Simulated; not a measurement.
**A series of single points on SiC**

System: SiC (Imm2, 2 atoms in the cell).
Method: DFT LDA, scalar-relativistic, plane waves, PAW, PAW set soft_1, no spin polarisation.

The 7 runs differ only in the geometry, by an even scaling of the cell at fixed fractional positions. The structure derives from an entry of the Crystallography Open Database.

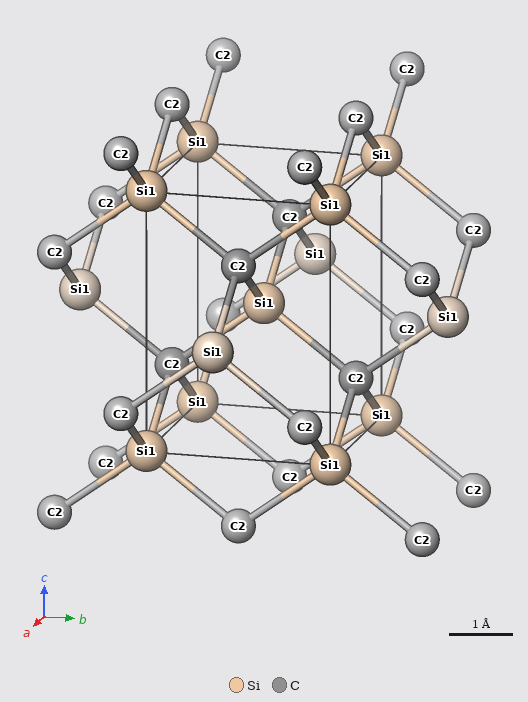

Figure 1. The structure of run 4 (ball-and-stick view of the cell 2 times as large as that of the calculation, set on its symmetry axes, seen slightly off an axis; neighbours outside the cell are drawn fainter; atoms are numbered from 1 in the order of the input).

### Input of run 4
```yaml
crystal:
  lattice:
    - [0.0, 2.164410537, 2.164410537]
    - [2.164410537, 0.0, 2.164410537]
    - [2.164410537, 2.164410537, 0.0]
  atoms:
    - { symbol: Si, position: [0.0035566211, -0.0035566211, 0.0035566211] }
    - { symbol: C, position: [0.741683648, 0.758316352, 0.741683648] }
basis:
  ecutwfc: 520.0
kpoints:
  mp_grid: { grid: [12, 12, 12] }
hamiltonian:
  xc: lda
  pseudopotentials: { kind: paw, paw: { folder: soft_1 } }
scf:
  occupations: { method: gaussian, width: 0.05 }
output:
  forces: true
  stress: true
  eigenvalues: true
```

Command:
```bash
dft run input.yaml --threads 1 --pin off --max-ram 2048MiB --backend cpu --events-out ev --progress --plain --runs-dir out
```

Run 6 differs from it as follows:
```diff
-    - [0.0, 2.164410537, 2.164410537]
-    - [2.164410537, 0.0, 2.164410537]
-    - [2.164410537, 2.164410537, 0.0]
+    - [0.0, 2.200556193, 2.200556193]
+    - [2.200556193, 0.0, 2.200556193]
+    - [2.200556193, 2.200556193, 0.0]
```

### Results, with one run withheld

```csv
run,volume per atom (Å³),"free energy per atom, from the lowest run given (meV)",pressure (GPa),gap on the mesh (eV)
1,9.398,45.87,20.66,0.99
2,9.640,20.38,13.23,1.01
3,9.889,5.21,6.42,1.04
4,10.140,0.00,0.36,1.06
5,10.394,3.85,−5.10,1.08
6,10.656,?,?,?
7,10.919,36.54,−14.45,1.11
```

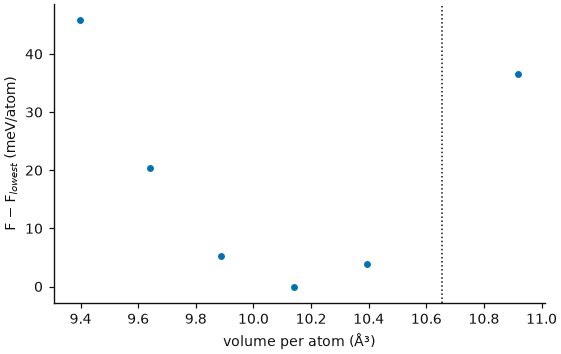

Figure 2. Free energy per atom of the runs given; the dotted line marks run 6.

What should run 6 give?

A cubic polynomial in V^(−2/3) (the Birch–Murnaghan form), fitted to the 6 runs given, misses them by under 0.01 meV per atom. With x = V^(−2/3) − 0.21483 Å⁻², it reads F = 0.89329 + 1144.6 x + 3.5953e+05 x² − 1.1071e+05 x³ (meV per atom). At run 6 it gives 16.33 meV per atom, and the run itself gives 16.33. The slope of the fit gives a pressure −dF/dV of −10.06 GPa there, and the run prints −10.06 GPa. The fit has its minimum at 10.155 Å³ per atom, where V d²F/dV² gives 230 GPa. Cell shape and fractional positions are held, so this is the stiffness under even scaling; the relaxed bulk modulus wasn't computed. The gap on the mesh goes, without turning, from 0.99 eV in run 1 to 1.11 eV in run 7; run 6 has 1.10 eV. These are gaps of this functional on this mesh, which can miss the band edges; they aren't the measured gap.

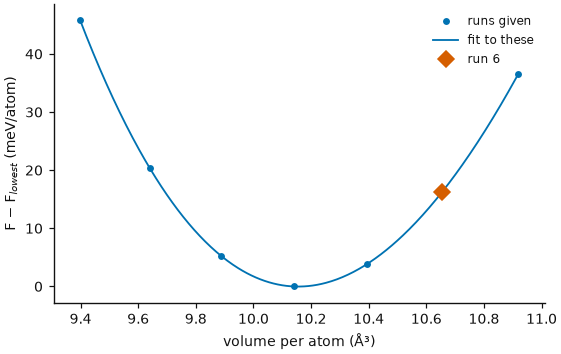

Figure 3. The fit and the withheld run.

### Output, shortened to warnings, some set-up lines, iterations and results (run 6)
```
Warning: [file] the record states the generating functional pbe (its physics header spells it `PBE`), which answers neither for hamiltonian.xc's functional nor for the lda family's — results may be inconsistent (PPs are generated against a specific XC)
Warning: [file] the record states the generating functional pbe (its physics header spells it `PBE`), which answers neither for hamiltonian.xc's functional nor for the lda family's — results may be inconsistent (PPs are generated against a specific XC)
Basis set: ecut = 520 eV, 537 PW (Γ)
Symmetry: 4 space group operations
k-points: 280 of 1728 (time reversal used)
Initial density: superposition of atomic densities (chi_scale 0.1, normalization cell, long waves kept (reshape's long-wave potential 0.00 eV rms))
[...]
SCF iter   1: F=—  HF=-853.609563 eV  |F-HF|=—  |Δ(HF+E_count)|=         —  Δρ=1.32e-1  dr2=4.59e0  ethr=3.10e-3  ⟨swp⟩=6.2  Hψ=19383  notcnv=0
SCF iter   2: F=—  HF=-852.267931 eV  |F-HF|=—  |Δ(HF+E_count)|=    1.34e0  Δρ=5.10e-2  dr2=3.83e-1  ethr=3.10e-3  ⟨swp⟩=3.0  Hψ=7783  notcnv=0
SCF iter   3: F=—  HF=-852.157827 eV  |F-HF|=—  |Δ(HF+E_count)|=   1.10e-1  Δρ=1.87e-2  dr2=3.98e-2  ethr=3.10e-3  ⟨swp⟩=2.2  Hψ=4664  notcnv=0
SCF iter   4: F=—  HF=-852.149088 eV  |F-HF|=—  |Δ(HF+E_count)|=   8.74e-3  Δρ=1.26e-3  dr2=1.84e-4  ethr=4.97e-4  ⟨swp⟩=2.0  Hψ=3375  notcnv=0
SCF iter   5: F=—  HF=-852.149175 eV  |F-HF|=—  |Δ(HF+E_count)|=   8.66e-5  Δρ=1.87e-4  dr2=2.50e-6  ethr=2.30e-6  ⟨swp⟩=2.3  Hψ=3367  notcnv=0
SCF iter   6: F=—  HF=-852.149177 eV  |F-HF|=—  |Δ(HF+E_count)|=   1.78e-6  Δρ=4.84e-5  dr2=2.39e-7  ethr=1.25e-9  ⟨swp⟩=6.6  Hψ=12654  notcnv=0
SCF iter   7: F=-852.149176 eV  HF=-852.149176 eV  |F-HF|=2.43e-9  |Δ(HF+E_count)|=   7.06e-8  Δρ=9.27e-6  dr2=7.86e-9  ethr=1.25e-9  ⟨swp⟩=4.2  Hψ=6772  notcnv=0
SCF 1 converged in 7 iterations: F = -852.149176 eV  dr2 = 7.86e-9
SCF converged after 7 iterations
Free energy (F): -852.149176 eV
Harris-Foulkes:  -852.149176 eV  (|F-HF|=2.43e-9)
Internal energy: -852.149176 eV  (E = F + TS)
E sigma→0 (E₀):  -852.149176 eV
Fermi energy:    9.662826 eV
--- Per-component energies (eV) ---
  E_band       = 24.690010
  E_kinetic    = 131.687833
  E_local      = -99.084498  (includes V_loc(G=0)·N_el)
  E_nonlocal   = 46.913925
  E_hartree    = 31.848504
  E_xc         = -104.304345
  E_vxc        = -107.975658  (∫ρ·V_xc dr)
  E_paw        = -577.425391  (= ΣΔE_a)
  E_vpaw       = -10.548391  (= ΣTr[D̂ρ^β])
  E_aug_tail   = 0.000011  (compensation charges beyond the density's cutoff)
  E_ewald      = -281.932378
  E_core_change = 0.147163  (= ΣΔE_core)
  E_smearing   = -0.000000  (= −TS)
  E_closure    = -0.000000  (closes the sum)
  Σ components = -852.149176   (vs F -852.149176, Δ=0.00e0)
--- Forces (eV/Å), atoms counted from 1 ---
  atom   1  Si    -0.00000000    -0.91552621     0.00000000
  atom   2  C      0.00000000     0.91553277    -0.00000000
  max |Σ_I F_I| component: 6.56e-6 eV/Å
--- Stress (GPa, compression-positive) ---
       -9.925139       0.000000      -2.410333
       -0.000000     -10.333010       0.000000
       -2.410333       0.000000      -9.925139
  P = ⅓ Tr σ = -10.0611 GPa (-100.611 kbar)
```

The program warns: the PAW datasets were made with another functional.

Cost: 7 timed runs behind this (LDA single point; inputs of 2 atoms) took 3.2 to 3.5 s of wall time each (median 3.3 s), on one thread of Intel Xeon 6975P-C (Granite Rapids). The hosts were shared with other jobs. The program was a development build.
